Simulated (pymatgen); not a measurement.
# Co₂P₂O₇ seen with X-rays and with neutrons

Co₂P₂O₇ (space group C2/m, No. 12); a = 6.640 Å, b = 8.526 Å, c = 4.524 Å and β = 102.6°. The two patterns below are simulations from the same structure, for X-rays of 0.4592 Å and neutrons of 1 Å (without magnetic scattering). The axis d doesn’t depend on the wavelength, so lines of the same planes stand at the same place.

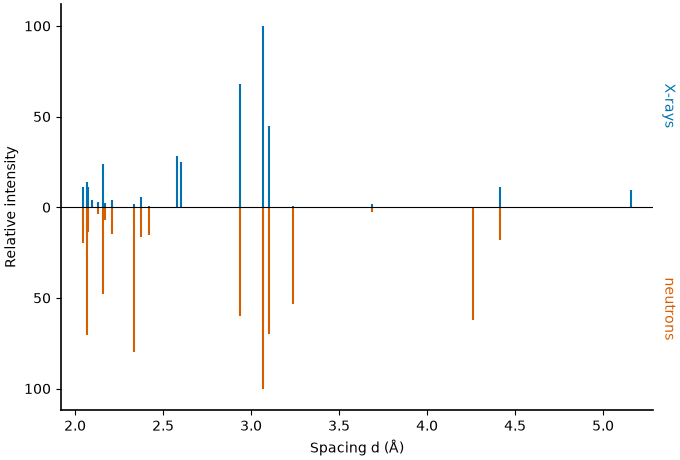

(021), at d = 3.067 Å, is the strongest line with both in the range shown. (131̄) goes from 2 % with X-rays to 80 % with neutrons. (220) goes from 28 % with X-rays to 0 % with neutrons. X-rays scatter from electrons, so Co with 27 of them outweighs O with 8, and the atoms' scattering falls off towards small d. Neutrons scatter from nuclei, without such a fall-off, and with scattering lengths that have nothing to do with the number of electrons: 2.5 fm for Co, 5.1 fm for P and 5.8 fm for O. The X-ray pattern was computed with the atoms at rest, the neutron pattern with B factors of 0.8 to 1.4 Å². Both patterns are scaled to their strongest line in the range shown; lines under about 0.5 % are missing.

Wall times of the underlying runs (pymatgen, Co2P2O7), all on 1 thread of Arm Neoverse V1, shared host:

| run | wall time |
| --- | --- |
| X-ray powder pattern | 1.4 s |
| neutron powder pattern | 1.4 s |
